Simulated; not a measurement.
Field-gradient calculation of RuAs

RuAs (Pnma, 8 atoms in the cell), computed with DFT PBE, scalar-relativistic, plane waves, PAW, spin-polarised.

The structure derives from a Materials Project entry.

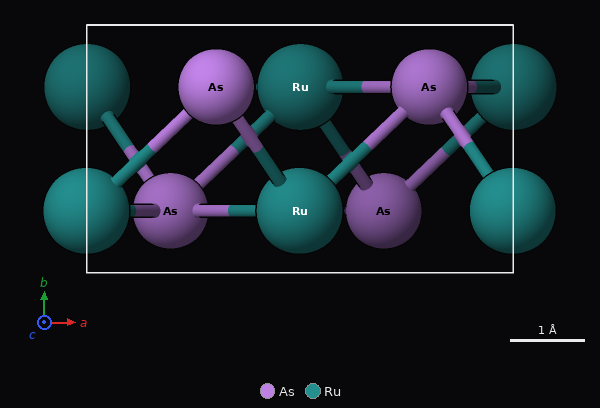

Fig. 1: The input geometry (ball-and-stick view of the cell of the calculation, along the c axis).

## Key numbers

- outcome: converged
- space group (tolerance 0.01 Å): Pnma (62)
- electrons treated: 124
- free energy: −42941.2275 eV
- Fermi energy: 18.036 eV
- gap on the k-point mesh: none (metallic)
- net moment of the cell: 0.00 μB
- integrated absolute moment: 1.06 μB
- pressure: −0.01 GPa
- field gradient V_zz (10²¹ V/m²): As −9.91, As −9.91, As −9.91, As −9.91, Ru −5.41, Ru −5.41, Ru −5.41, Ru −5.41
- largest force (length of the vector): 0.004 eV/Å
- hardware: 2 threads of Arm Neoverse V2, 24 GiB of memory available, shared host
- wall time: 68 s (CPU time 2.2 min)
- peak memory: 1.3 GiB

Warnings of the run: the field gradients leave out spin–orbit coupling; the state was not tested for a lower one.

## Input file
```yaml
crystal:
  lattice:
    - [5.7631593953, 0.0, 0.0]
    - [0.0, 3.348141817, 0.0]
    - [0.0, 0.0, 6.4110336717]
  atoms:
    - { symbol: As, position: [0.6965207386, 0.25, 0.0689508362] }
    - { symbol: As, position: [0.3034792642, 0.75, 0.931049132] }
    - { symbol: As, position: [0.1965207386, 0.25, 0.4310491638] }
    - { symbol: As, position: [0.8034792642, 0.75, 0.568950868] }
    - { symbol: Ru, position: [0.4989466439, 0.25, 0.7034053062], spin: 0.24 }
    - { symbol: Ru, position: [0.5010533533, 0.75, 0.2965947105], spin: -0.24 }
    - { symbol: Ru, position: [0.9989466439, 0.25, 0.7965946938], spin: 0.24 }
    - { symbol: Ru, position: [0.0010533533, 0.75, 0.2034052895], spin: -0.24 }
basis:
  ecutwfc: 420
  ecutrho_ratio: 4
kpoints:
  mp_grid: { grid: [6, 10, 6] }
hamiltonian:
  xc: pbe
scf:
  occupations: { method: gaussian, width: 0.05 }
  lower_state_search: "off"
output:
  forces: true
  stress: true
  eigenvalues: true
  populations: true
  efg:
    contact_densities: true
    quadrupole_moments_barn: { Ru: 0.079, As: 0.311 }
magnetization:
  spin_polarized: true
checkpoint:
  read: start.run
  write: ck
  compress: false
  write_wavefunctions: false
  write_every: 100000
```

Launched with:
```bash
dft run input.yaml --threads 2 --pin off --max-ram 5120MiB --backend cpu --events-out ev --progress --plain --runs-dir out
```

## Output
```
Ru: output.efg is read without spin–orbit coupling, which moves field gradients at and beside such atoms by some per cent and up to a factor of two; PAW files take it under magnetization.noncollinear and magnetization.spin_orbit
Engine: dft, aarch64-unknown-linux-gnu
Pseudopotentials: kind: paw
Pseudopotential: As, paw, valence charge 15, recommended cutoff 420 eV (normal), As.paw
Pseudopotential: Ru, paw, valence charge 16, recommended cutoff 420 eV (normal), Ru.paw
Functional definition: PBE
  parameter kappa = 0.804
  parameter beta = 0.06672455060314922
  exchange = pbe_x(kappa = kappa, mu = beta*pi^2/3)
  correlation = pbe_c(beta = beta)
Crystal: 8 atoms, lattice volume = 123.707 Å³
Basis set: ecut = 420 eV, 2425 PW (Γ), exchange–correlation on 80×48×90 points (8 copies of the dense FFT grid, shifted against one another)
Bands: 75, of which v1, the nominal top of the filled ones, is band 62 counted from 1 (61 counted from 0)
Symmetry: 4 space group operations
Space group: Pmc21 (ITA 26), of the structure as read, at distance tolerance 5.0e-5 Å
Magnetic group: BNS 62.443 (UNI 541), of the structure as read, at distance tolerance 5.0e-5 Å
k-points: 96 of 360 (time reversal used)
Non-local potential: As, projectors of the file, l = 0: 2, l = 1: 2, l = 2: 3, l = 3: 1
Non-local potential: Ru, projectors of the file, l = 0: 3, l = 1: 2, l = 2: 2, l = 3: 1
PAW form: soft (Blöchl's): semilocal exchange-correlation on the pseudo side does not see the compensation charge
PAW one-centre angular grid: As, 590 points (default); XC on 64 Gauss nodes
PAW one-centre angular grid: Ru, 590 points (default); XC on 64 Gauss nodes
Initial density: read from a saved state, or passed on in memory by an earlier SCF of this step, an earlier step, the calling program or the single point that the run made first
Starting moments: Σ|m| = 0.96 μB on 4 of 8 sites; this step starts from the density that it was given
Initial wavefunctions: pseudopotential atomic-orbital guess
Functional: x = pbe(κ = 0.804, μ = 0.2195149727645171), c = pbe(β = 0.06672455060314922)
iter 1 solved again at ethr=8.01e-8 eV; its pass at ethr=3.10e-3 eV (dr2=9.94e-5 eV) is discarded
SCF iter   1: F=—  HF=-42941.227531 eV  |F-HF|=—  |Δ(HF+E_count)|=         —  Δρ=4.02e-7 (↑4.02e-7 ↓3.94e-7)  dr2=5.53e-10  dr2_m=3.41e-11  M=0.000 μB ∫|m|=1.061 μB  β_m=0.30  ethr=8.01e-8  ⟨swp⟩=3.2  Hψ=88358  notcnv=0
eigensolver tolerance schedule: the retry pair's looser diagonalisation over-reported the residual by 179661.47 of it (diagonalisation noise at an unbounded share of the residual, at the tolerance the schedule requests for it); recorded, not acted on — ethr = c·dr2/N_el stays at c = 1.0e-1
preconditioner: auto → Kerker (q_TF=auto, 2.729 Å⁻¹)  [metal: Δε(μ)=0.006 eV  Ē_g=7.833 eV  σ=0.050 eV  W_gap=0.06  n_scr=42 (ndim 8)  ℏωp=24.1 eV  f_vac=0.000  D(μ)=2.61/eV (n_scr^D=10)]
spin=Collinear: Kerker preconditioning applied to the charge; magnetization (m = ρ↑ − ρ↓) channel mixes plain (no charge-response kernel on spin).
SCF iter   2: F=-42941.227531 eV  HF=-42941.227531 eV  |F-HF|=7.28e-12  |Δ(HF+E_count)|=   5.66e-8  Δρ=1.40e-7 (↑1.40e-7 ↓1.35e-7)  dr2=2.41e-11  dr2_m=1.38e-11  M=0.000 μB ∫|m|=1.061 μB  ethr=1.00e-12  ⟨swp⟩=6.3  Hψ=59028  notcnv=0
SCF 1 converged in 2 iterations: F = -42941.227531 eV  dr2 = 2.41e-11
  greatest PAW one-centre occupation: 0.999 electrons in one spin orbital (limit 2), on the As atom at site 1 (counted from 0), in its partial waves of l = 2
SCF converged after 2 iterations
Magnetization: 0.0000 μB (62.0000 up, 62.0000 down)
Absolute magnetization: 1.0619 μB (∫|ρ↑−ρ↓|, with the PAW one-centre terms)
Spin contamination: 0.3847 ħ² per cell (⟨S²⟩ above its minimum at these occupations)
Per-site moments (μB) at R_I (Å): [(-0.0038278522291241984, 1.017681154773765), (0.003827857342382414, 1.0176811924411164), (-0.003827852229124394, 1.0176811547737645), (0.003827857342382228, 1.0176811924411164), (0.22189212035701794, 1.0176811547737645), (-0.22189210759082362, 1.0176811924411164), (0.22189212035701827, 1.017681154773765), (-0.2218921075908235, 1.0176811924411164)]
Free energy (F): -42941.227531 eV
Harris-Foulkes:  -42941.227531 eV  (|F-HF|=7.28e-12)
Internal energy: -42941.224274 eV  (E = F + TS)
E sigma→0 (E₀):  -42941.225902 eV
Entropy (-TS):   -0.003258 eV (-0.407 meV/atom)
Fermi energy:    18.036371 eV
--- Per-component energies (eV) ---
  E_band       = -1041.010103
  E_kinetic    = 2484.263403
  E_local      = -11208.212407  (includes V_loc(G=0)·N_el)
  E_nonlocal   = -1293.466429
  E_hartree    = 5115.746514
  E_xc         = -1081.277491
  E_vxc        = -1277.603885  (∫ρ·V_xc dr)
  E_paw        = -21196.206162  (= ΣΔE_a)
  E_vpaw       = 22.516926  (= ΣTr[D̂ρ^β])
  E_aug_tail   = -0.000692  (compensation charges beyond the density's cutoff)
  E_ewald      = -15762.071009
  E_smearing   = -0.003258  (= −TS)
  E_closure    = 0.000000  (closes the sum)
  Σ components = -42941.227531   (vs F -42941.227531, Δ=0.00e0)
--- Forces (eV/Å), atoms counted from 1 ---
  atom   1  As     0.00092021     0.00000000    -0.00114243
  atom   2  As    -0.00092096     0.00000000     0.00114610
  atom   3  As     0.00092021     0.00000000     0.00114243
  atom   4  As    -0.00092096     0.00000000    -0.00114610
  atom   5  Ru     0.00423718     0.00000000     0.00033090
  atom   6  Ru    -0.00423646     0.00000000    -0.00033153
  atom   7  Ru     0.00423718     0.00000000    -0.00033090
  atom   8  Ru    -0.00423646     0.00000000     0.00033153
  max |Σ_I F_I| component: 5.44e-8 eV/Å
--- Stress (GPa, compression-positive) ---
       -0.011585       0.000000       0.000000
        0.000000      -0.003774       0.000000
        0.000000       0.000000      -0.007116
  P = ⅓ Tr σ = -0.0075 GPa (-0.075 kbar)
--- PAW observables at the nuclei: V_zz in 10²¹ V/m², potentials from the cell's mean, atoms counted from 1 ---
  atom   1  As V_zz =    -9.914659   η = 0.3485   by run symmetry: allowed   C_q = -74.5577 MHz
            electrostatic potential = -4523.541623 V   contact ρ = 235490.738262 e/Å³   contact ρ_s (e/Å³): all electrons -0.136754, valence -0.125564
  atom   2  As V_zz =    -9.914661   η = 0.3485   by run symmetry: allowed   C_q = -74.5577 MHz
            electrostatic potential = -4523.541623 V   contact ρ = 235490.738262 e/Å³   contact ρ_s (e/Å³): all electrons +0.136753, valence +0.125564
  atom   3  As V_zz =    -9.914659   η = 0.3485   by run symmetry: allowed   C_q = -74.5577 MHz
            electrostatic potential = -4523.541623 V   contact ρ = 235490.738262 e/Å³   contact ρ_s (e/Å³): all electrons -0.136754, valence -0.125564
  atom   4  As V_zz =    -9.914661   η = 0.3485   by run symmetry: allowed   C_q = -74.5577 MHz
            electrostatic potential = -4523.541623 V   contact ρ = 235490.738262 e/Å³   contact ρ_s (e/Å³): all electrons +0.136753, valence +0.125564
  atom   5  Ru V_zz =    -5.407834   η = 0.9841   by run symmetry: allowed   C_q = -10.3301 MHz
            electrostatic potential = -6799.779171 V   contact ρ = 719456.596025 e/Å³   contact ρ_s (e/Å³): all electrons +0.218759, valence +1.396232
  atom   6  Ru V_zz =    -5.407833   η = 0.9841   by run symmetry: allowed   C_q = -10.3301 MHz
            electrostatic potential = -6799.779173 V   contact ρ = 719456.596017 e/Å³   contact ρ_s (e/Å³): all electrons -0.218760, valence -1.396232
  atom   7  Ru V_zz =    -5.407834   η = 0.9841   by run symmetry: allowed   C_q = -10.3301 MHz
            electrostatic potential = -6799.779171 V   contact ρ = 719456.596025 e/Å³   contact ρ_s (e/Å³): all electrons +0.218759, valence +1.396232
  atom   8  Ru V_zz =    -5.407833   η = 0.9841   by run symmetry: allowed   C_q = -10.3301 MHz
            electrostatic potential = -6799.779173 V   contact ρ = 719456.596017 e/Å³   contact ρ_s (e/Å³): all electrons -0.218760, valence -1.396232
--- Band table (eV; the first three rows and the last of 192) ---
  k-point 0 ↑: bands = ["-54.4796", "-54.4601", "-54.3028", "-54.2832", "-24.7133", "-24.5632", "-24.5455", "-24.5224", "-24.5177", "-24.4946", "-24.4412", "-24.3405", "-24.3314", "-24.3041", "-24.2668", "-24.2430", "-18.1956", "-18.1940", "-18.1869", "-18.1847", "-18.1808", "-18.1803", "-18.1705", "-18.1700", "-18.1383", "-18.1314", "-18.1309", "-18.1304", "-18.1302", "-18.1290", "-18.1290", "-18.1281", "-18.1230", "-18.1197", "-18.1152", "-18.1135", "3.9575", "5.7438", "6.5339", "7.0831", "11.1137", "11.2647", "13.1198", "13.1914", "13.7285", "13.7677", "13.8253", "14.0324", "14.2747", "14.7213", "15.5646", "15.6118", "15.9771", "16.0121", "16.1337", "16.2028", "16.6473", "16.9773", "17.1744", "17.2697", "17.3297", "17.6731", "17.7580", "18.7400", "19.1281", "20.2219", "20.5424", "20.5744", "20.6001", "22.2243", "22.8652", "23.4904", "23.8157", "24.0869", "24.2597"]
  k-point 1 ↑: bands = ["-54.4796", "-54.4601", "-54.3028", "-54.2832", "-24.7132", "-24.5632", "-24.5455", "-24.5224", "-24.5177", "-24.4938", "-24.4409", "-24.3411", "-24.3316", "-24.3044", "-24.2668", "-24.2430", "-18.1954", "-18.1941", "-18.1867", "-18.1848", "-18.1808", "-18.1803", "-18.1704", "-18.1701", "-18.1379", "-18.1316", "-18.1314", "-18.1303", "-18.1303", "-18.1290", "-18.1289", "-18.1281", "-18.1228", "-18.1200", "-18.1150", "-18.1135", "4.0441", "5.5475", "6.6194", "7.0595", "10.9355", "11.8014", "12.7667", "13.2214", "13.6223", "13.8208", "13.9651", "14.0568", "14.3507", "14.6939", "15.3620", "15.6416", "15.8860", "15.9573", "16.1227", "16.4170", "16.5818", "16.6709", "16.8954", "17.1883", "17.5609", "17.5613", "18.2084", "18.7363", "19.3048", "20.1096", "20.4186", "20.5791", "20.8673", "22.2878", "22.4994", "23.6811", "23.8567", "24.4799", "24.5145"]
  k-point 2 ↑: bands = ["-54.4796", "-54.4601", "-54.3028", "-54.2832", "-24.7130", "-24.5633", "-24.5455", "-24.5224", "-24.5176", "-24.4922", "-24.4404", "-24.3422", "-24.3322", "-24.3049", "-24.2667", "-24.2431", "-18.1951", "-18.1943", "-18.1863", "-18.1852", "-18.1806", "-18.1803", "-18.1704", "-18.1702", "-18.1367", "-18.1332", "-18.1314", "-18.1304", "-18.1299", "-18.1290", "-18.1290", "-18.1280", "-18.1224", "-18.1208", "-18.1145", "-18.1137", "4.2942", "5.1290", "6.7627", "6.9925", "11.0612", "12.1186", "12.6545", "13.2190", "13.4725", "13.9505", "14.1023", "14.1713", "14.4419", "14.6963", "14.8143", "15.5926", "15.7285", "15.8569", "16.0280", "16.3590", "16.5909", "16.6553", "16.6708", "17.1944", "17.2892", "17.5163", "18.9605", "19.0619", "19.5479", "19.8092", "20.1986", "20.3790", "21.5417", "22.1962", "22.4920", "23.3241", "24.4439", "24.9764", "25.0428"]
  k-point 95 ↓: bands = ["-54.4665", "-54.4665", "-54.2899", "-54.2899", "-24.6029", "-24.6029", "-24.5984", "-24.5984", "-24.4619", "-24.4619", "-24.4485", "-24.4485", "-24.3226", "-24.3226", "-24.3082", "-24.3082", "-18.1891", "-18.1891", "-18.1881", "-18.1881", "-18.1724", "-18.1724", "-18.1719", "-18.1719", "-18.1332", "-18.1332", "-18.1325", "-18.1325", "-18.1294", "-18.1294", "-18.1287", "-18.1287", "-18.1138", "-18.1138", "-18.1137", "-18.1137", "6.6288", "6.6288", "6.6365", "6.6365", "11.5922", "11.5922", "11.6032", "11.6032", "13.7913", "13.7913", "13.8042", "13.8042", "14.2796", "14.2796", "14.2956", "14.2956", "15.9119", "15.9119", "15.9327", "15.9327", "17.1792", "17.1792", "17.2520", "17.2520", "17.8769", "17.8769", "18.2669", "18.2669", "20.4632", "20.4632", "20.4718", "20.4718", "21.3594", "21.3594", "21.3628", "21.3628", "23.4384", "23.4384", "23.4691"]
--- Löwdin populations: 8 sites ---
  site symbol       q [e]    m [muB]
     0     As     14.9175    -0.0050
     1     As     14.9175     0.0050
     2     As     14.9175    -0.0050
     3     As     14.9175     0.0050
     4     Ru     15.9458     0.2468
     5     Ru     15.9458    -0.2468
     6     Ru     15.9458     0.2468
     7     Ru     15.9458    -0.2468
  spilling = 0.004411 (of n_electrons = 124.000000)
```

## File populations.tsv
```
# site	symbol	l	j	q_up	q_dn
# orbitals = lowdin
# n_electrons = 124.000000
# spilling = 0.004411
0	As	0_4S	-	0.792841	0.793968
0	As	1_4P	-	1.664120	1.668027
0	As	2_3D	-	4.999263	4.999267
1	As	0_4S	-	0.793968	0.792841
1	As	1_4P	-	1.668027	1.664120
1	As	2_3D	-	4.999267	4.999263
2	As	0_4S	-	0.792841	0.793968
2	As	1_4P	-	1.664120	1.668027
2	As	2_3D	-	4.999263	4.999267
3	As	0_4S	-	0.793968	0.792841
3	As	1_4P	-	1.668027	1.664120
3	As	2_3D	-	4.999267	4.999263
4	Ru	0_4S	-	0.980771	0.980743
4	Ru	0_5S	-	0.258593	0.252731
4	Ru	1_4P	-	2.995447	2.995432
4	Ru	2_4D	-	3.861501	3.620564
5	Ru	0_4S	-	0.980743	0.980771
5	Ru	0_5S	-	0.252731	0.258593
5	Ru	1_4P	-	2.995432	2.995447
5	Ru	2_4D	-	3.620564	3.861501
6	Ru	0_4S	-	0.980771	0.980743
6	Ru	0_5S	-	0.258593	0.252731
6	Ru	1_4P	-	2.995447	2.995432
6	Ru	2_4D	-	3.861501	3.620564
7	Ru	0_4S	-	0.980743	0.980771
7	Ru	0_5S	-	0.252731	0.258593
7	Ru	1_4P	-	2.995432	2.995447
7	Ru	2_4D	-	3.620564	3.861501
```

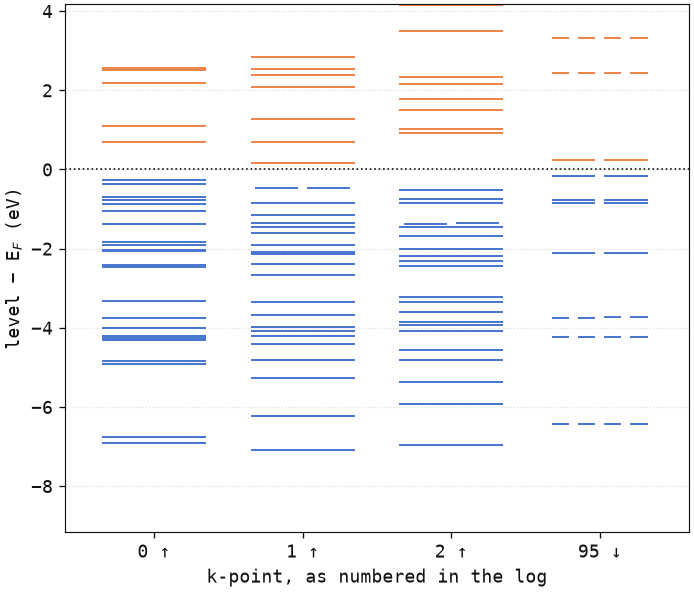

Fig. 2: Kohn–Sham levels near the Fermi level (dotted) at the few k-points that the log prints; levels within 0.02 eV of each other stand side by side. The system is metallic on the full mesh.
